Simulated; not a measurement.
# Collinear magnetic orders of SrVO3, part 2 of 2

Wanted: the moments of SrVO3 and the energy of each order that was tried.

Plane-wave spin-polarised DFT; first run at PBEsol with U = 3.2 eV on V d; each input names its own settings.

So far, largest site moment (μB): step 2 (run 1 (ferro +)) 0.869; step 3 (order 2, typed as antiferro q=(1/2,1/2,1/2) +−) 0.745.

In doubt: couplings from runs with rigid moments are approximate, which bears on exchange couplings and what follows from them.

## Step 4: Start 3: antiferro q=(0,0,1/2) +−

Level of this step: PBEsol with U = 3.2 eV on V d; plane-wave spin-polarised DFT, collinear, PAW, self-consistent single point; PAW set soft_1.

A self-consistent run from these starting moments shows which magnetic state they lead to.

To compare like with like, the orbital state of the lowest run so far is carried over.

The cell is doubled to 10 atoms to hold this order.

This run holds the same structure in another cell (a 7.682 → 3.841 Å, b 5.432 → 3.841 Å, c 5.432 → 7.682 Å, α 60.0 → 90.0°, β 45.0 → 90.0°, γ 45.0 → 90.0°).

Contents of input.yaml:

```yaml
crystal:
  lattice:
    - [3.8409, 0.0, 0.0]
    - [0.0, 3.8409, 0.0]
    - [0.0, 0.0, 7.6818]
  atoms:
    - { symbol: Sr, position: [0.5, 0.5, 0.25] }
    - { symbol: Sr, position: [0.5, 0.5, 0.75] }
    - { symbol: V, position: [0.0, 0.0, 0.0], spin: 2.0 }
    - { symbol: V, position: [0.0, 0.0, 0.5], spin: -2.0 }
    - { symbol: O, position: [0.5, 0.0, 0.0] }
    - { symbol: O, position: [0.5, 0.0, 0.5] }
    - { symbol: O, position: [0.0, 0.5, 0.0] }
    - { symbol: O, position: [0.0, 0.5, 0.5] }
    - { symbol: O, position: [0.0, 0.0, 0.25] }
    - { symbol: O, position: [0.0, 0.0, 0.75] }
magnetization:
  spin_polarized: true
kpoints:
  mp_grid: { grid: [8, 8, 4] }
hamiltonian:
  xc: pbesol
  hubbard:
    occupation_matrices:
      a1_more:
        matrix:
          - [0.3254, -0.0059, -0.0059, 0.0, 0.0119]
          - [-0.0059, 0.4814, 0.2373, -0.0103, 0.2373]
          - [-0.0059, 0.2373, 0.4814, 0.0103, 0.2373]
          - [0.0, -0.0103, 0.0103, 0.3254, 0.0]
          - [0.0119, 0.2373, 0.2373, 0.0, 0.4814]
      a1_less:
        matrix:
          - [0.2948, -0.0033, -0.0033, 0.0, 0.0067]
          - [-0.0033, 0.1924, -0.0118, -0.0058, -0.0118]
          - [-0.0033, -0.0118, 0.1924, 0.0058, -0.0118]
          - [0.0, -0.0058, 0.0058, 0.2948, 0.0]
          - [0.0067, -0.0118, -0.0118, 0.0, 0.1924]
    sites:
      - { site: 2, l: d, u_eff: 3.2, starting_ns: [{ spin: up, occupation_matrix: a1_more }, { spin: down, occupation_matrix: a1_less }] }
      - { site: 3, l: d, u_eff: 3.2, starting_ns: [{ spin: up, occupation_matrix: a1_less }, { spin: down, occupation_matrix: a1_more }] }
  pseudopotentials: { kind: paw, paw: { folder: soft_1 }, xc_functional: pbe }
scf:
  occupations: { method: fermi_dirac, width: 0.05 }
  lower_state_search: "off"
checkpoint:
  write: ground.run
  compress: false
  write_wavefunctions: false
  write_every: 100000
```

The run is started by

```bash
$ dft run input.yaml --threads 4 --pin off --max-ram 8192MiB --backend cpu --events-out ev --progress --plain --runs-dir out
```

Numbers of over 12 decimals in the logs are rounded to 6 here.

The program printed:

```text
[...]
Crystal: 10 atoms, lattice volume = 113.326 Å³
Basis set: ecut = 420 eV, 2249 PW (Γ)
Bands: 53, of which v1, the nominal top of the filled ones, is band 41 counted from 1 (40 counted from 0)
Symmetry: 4 space group operations
k-points: 78 of 256
[...]
Starting moments: Σ|m| = 4 μB on 2 of 10 sites
[...]
Free energy (F): -16126.784376 eV
[...]
Internal energy: -16126.774650 eV  (E = F + TS)
E sigma→0 (E₀):  -16126.779513 eV
Entropy (-TS):   -0.009726 eV (-0.973 meV/atom)
Fermi energy:    11.788011 eV
[...]
--- Specified on-site occupations, and those of the state reported ---
  electrons in the specified blocks: 6.5236 specified, 6.5647 found
[...]
Occupation matrices written to <dir>
[key lines of the parts left out:]
SCF converged after 28 iterations
Magnetization: 0.0000 μB (41.0000 up, 41.0000 down)
```

Run time: 23 s. Hardware: 4 threads of Arm Neoverse V1, shared host; peak memory 1 GiB; 92 s of CPU time.

Site moment by atom:

| atom | site moment (μB) |
| --- | --- |
| Sr1 | 0.000 |
| Sr2 | 0.000 |
| V3 | 0.803 |
| V4 | -0.803 |
| O5 | -0.051 |
| O6 | 0.051 |
| O7 | -0.051 |
| O8 | 0.051 |
| O9 | 0.000 |
| O10 | 0.000 |

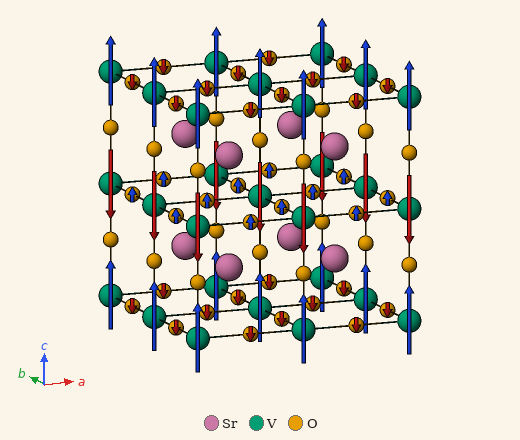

Site moment as arrows, the longest 0.803 μB. Up and down stand for the sign. Arrows give size and sign along the axis of quantisation, drawn up and down the page. Each arrow also spans its atom, so small moments look longer than they are. The two directions have two colours. 2×2×1 cells are drawn. Some periodic images of atoms are drawn too.

The program warns that the typed orbital occupations were not kept in this run.

The run ends antiferromagnetic, with moments up to 0.803 μB, 0.894 meV an atom below the first run in free energy.

## Step 5: Run 4 (antiferro q=(0,1/2,1/2) +−)

A self-consistent run from these starting moments shows which magnetic state they lead to.

To compare like with like, the orbital state of the lowest run so far is carried over.

This order needs a doubled cell of 10 atoms.

This run holds the same structure in another cell (b 3.841 → 7.682 Å, c 7.682 → 5.432 Å, α 90.0 → 45.0°).

input.yaml, the sections that differ from step 4:

```yaml
crystal:
  lattice:
    - [3.8409, 0.0, 0.0]
    - [0.0, 7.6818, 0.0]
    - [0.0, 3.8409, 3.8409]
  atoms:
    - { symbol: Sr, position: [0.5, 0.0, 0.5] }
    - { symbol: Sr, position: [0.5, 0.5, 0.5] }
    - { symbol: V, position: [0.0, 0.0, 0.0], spin: 2.0 }
    - { symbol: V, position: [0.0, 0.5, 0.0], spin: -2.0 }
    - { symbol: O, position: [0.5, 0.0, 0.0] }
    - { symbol: O, position: [0.5, 0.5, 0.0] }
    - { symbol: O, position: [0.0, 0.25, 0.0] }
    - { symbol: O, position: [0.0, 0.75, 0.0] }
    - { symbol: O, position: [0.0, 0.75, 0.5] }
    - { symbol: O, position: [0.0, 0.25, 0.5] }
kpoints:
  mp_grid: { grid: [8, 4, 8] }
# magnetization, hamiltonian, scf, checkpoint: as in step 4
```

The program printed:

```text
[...]
Crystal: 10 atoms, lattice volume = 113.326 Å³
Basis set: ecut = 420 eV, 2233 PW (Γ)
Bands: 53, of which v1, the nominal top of the filled ones, is band 41 counted from 1 (40 counted from 0)
Symmetry: 2 space group operations
k-points: 132 of 256
[...]
Starting moments: Σ|m| = 4 μB on 2 of 10 sites
[...]
Free energy (F): -16126.762172 eV
[...]
Internal energy: -16126.755806 eV  (E = F + TS)
E sigma→0 (E₀):  -16126.758989 eV
Entropy (-TS):   -0.006367 eV (-0.637 meV/atom)
Fermi energy:    11.768532 eV
[...]
--- Specified on-site occupations, and those of the state reported ---
  electrons in the specified blocks: 6.5236 specified, 6.5159 found
[...]
Occupation matrices written to <dir>
[key lines of the parts left out:]
SCF converged after 18 iterations
Magnetization: 0.0000 μB (41.0000 up, 41.0000 down)
```

Elapsed: 29 s, on 4 threads; peak memory 1.4 GiB.

The run ends antiferromagnetic, with moments up to 0.748 μB, 1.33 meV an atom above the first run in free energy.

## Step 6: Order 5, typed as ferro +

An open shell under U can end in several orbital states, so this order is run again from the occupation matrices of the lowest run so far.

Contents of input.yaml:

```yaml
crystal:
  lattice:
    - [3.8409, 0.0, 0.0]
    - [0.0, 3.8409, 0.0]
    - [0.0, 0.0, 3.8409]
  atoms:
    - { symbol: Sr, position: [0.5, 0.5, 0.5] }
    - { symbol: V, position: [0.0, 0.0, 0.0], spin: 2.0 }
    - { symbol: O, position: [0.5, 0.0, 0.0] }
    - { symbol: O, position: [0.0, 0.5, 0.0] }
    - { symbol: O, position: [0.0, 0.0, 0.5] }
magnetization:
  spin_polarized: true
kpoints:
  mp_grid: { grid: [8, 8, 8] }
hamiltonian:
  xc: pbesol
  hubbard:
    occupation_matrices:
      a1_more:
        matrix:
          - [0.3254, -0.0059, -0.0059, 0.0, 0.0119]
          - [-0.0059, 0.4814, 0.2373, -0.0103, 0.2373]
          - [-0.0059, 0.2373, 0.4814, 0.0103, 0.2373]
          - [0.0, -0.0103, 0.0103, 0.3254, 0.0]
          - [0.0119, 0.2373, 0.2373, 0.0, 0.4814]
      a1_less:
        matrix:
          - [0.2948, -0.0033, -0.0033, 0.0, 0.0067]
          - [-0.0033, 0.1924, -0.0118, -0.0058, -0.0118]
          - [-0.0033, -0.0118, 0.1924, 0.0058, -0.0118]
          - [0.0, -0.0058, 0.0058, 0.2948, 0.0]
          - [0.0067, -0.0118, -0.0118, 0.0, 0.1924]
    sites:
      - { site: 1, l: d, u_eff: 3.2, starting_ns: [{ spin: up, occupation_matrix: a1_more }, { spin: down, occupation_matrix: a1_less }] }
  pseudopotentials: { kind: paw, paw: { folder: soft_1 }, xc_functional: pbe }
scf:
  occupations: { method: fermi_dirac, width: 0.05 }
  lower_state_search: "off"
checkpoint:
  write: ground.run
  compress: false
  write_wavefunctions: false
  write_every: 100000
```

The program printed:

```text
[...]
Crystal: 5 atoms, lattice volume = 56.663 Å³
Basis set: ecut = 420 eV, 1141 PW (Γ)
Bands: 27, of which v1, the nominal top of the filled ones, is band 21 counted from 1 (20 counted from 0)
Symmetry: 4 space group operations
k-points: 150 of 512
[...]
Starting moments: Σ|m| = 2 μB on 1 of 5 sites
[...]
Free energy (F): -8063.387715 eV
[...]
Internal energy: -8063.378774 eV  (E = F + TS)
E sigma→0 (E₀):  -8063.383245 eV
Entropy (-TS):   -0.008942 eV (-1.788 meV/atom)
Fermi energy:    11.931027 eV
[...]
--- Specified on-site occupations, and those of the state reported ---
  electrons in the specified blocks: 3.2618 specified, 3.2886 found
[...]
Occupation matrices written to <dir>
[key lines of the parts left out:]
SCF converged after 15 iterations
Magnetization: 1.0000 μB (21.0000 up, 20.0000 down)
```

The job ended after 12 s (4 threads; peak memory 0.67 GiB).

The run ends ferromagnetic, with moments up to 0.869 μB.

It ends on the same state as the earlier run of this order.

## Step 7: Energies of the orders

Lowest of the starts tried; no proof of the ground state. Ranking, by row:

| typed order | final state | order kept | energy over the lowest (meV an atom) | energy (meV a magnetic atom) | largest moment (μB) | net moment (μB a cell) | atoms |
| --- | --- | --- | --- | --- | --- | --- | --- |
| antiferro q=(1/2,1/2,1/2) +- | antiferromagnetic | yes | 0 | 0 | 0.745 | 0 | 10 |
| antiferro q=(0,0,1/2) +- | antiferromagnetic | yes | 2.039 | 10.2 | 0.803 | 0 | 10 |
| ferro + | ferromagnetic | yes | 2.933 | 14.67 | 0.869 | 1 | 5 |
| antiferro q=(0,1/2,1/2) +- | antiferromagnetic | yes | 4.259 | 21.3 | 0.748 | 0 | 10 |

## Step 8: Against a Heisenberg model

Couplings from a run on the lowest state (rigid moments), the nearest shells, then any above a tenth of the largest J:

| pair | distance (Å) | mean J (meV) | range within the shell (meV) |
| --- | --- | --- | --- |
| V–V | 3.84 | -3.70 | 0 |
| V–V | 5.43 | 0.157 | 0.14 |
| V–V | 6.65 | -0.211 | 0.082 |
| V–V | 7.68 | 0.135 | 0 |
| V–V | 8.59 | -0.0171 | 0.015 |
| V–V | 9.41 | 0.0126 | 0.0095 |

With E = −Σ J e·e over ordered pairs, summed pair by pair out to 10.86 Å, the orders cost (meV a magnetic atom):

| typed order | self-consistent | from the couplings |
| --- | --- | --- |
| antiferro q=(1/2,1/2,1/2) +- | 0.0 | 0.0 |
| antiferro q=(0,0,1/2) +- | 10.2 | 33.1 |
| ferro + | 14.7 | 48.6 |
| antiferro q=(0,1/2,1/2) +- | 21.3 | 21.4 |

## Step 9: Results

- lowest state found: antiferromagnetic (typed antiferro q=(1/2,1/2,1/2) +−)
- largest site moment in that state: 0.745 μB
- net moment a cell in that state: 0 μB
- next state: antiferromagnetic, 10.2 meV a magnetic atom higher

What this shows: Of the runs that finished, the antiferromagnetic state from the start «antiferro q=(1/2,1/2,1/2) +−» lies lowest, with moments up to 0.745 μB, 10 meV a magnetic atom below the next, another antiferromagnetic state. Some runs did not keep the orbital occupations they were started from; how far that moves their energies was not tested. The couplings rank the orders otherwise than the self-consistent runs; why was not tested. These are free energies at a smearing of 0.05 eV; extrapolated to zero width the step to the next state is 12.1 meV a magnetic atom.

To bear in mind: Only free energies at a smearing of 0.05 eV are compared; with states at the Fermi level the differences shift at zero width. Only 4 distinct end states were reached, which is no proof of the ground state: further patterns and wavevectors are not in the ranking. The cell is a database entry; whether it is the phase that this substance takes at low temperature was not checked, so the results belong to this structure alone. The program's own search for lower states was off in the run that this rests on.

[Logs and program files are shortened in this print: banners, set-up blocks, solver, clock and traceback lines can be left out without a mark of their own.]

[Logs are printed without paths, hosts, clocks, repeated set-up lines and the standing remarks that a program may print on its own settings, such as how far it seeks lower states.]

[Hosts, paths, dates, database ids (printed as entryN), source tags and the programs' standing remarks are cut or masked in the printed files.]

[Where a cell is said to come from a database of computed structures, the database is the Materials Project.]
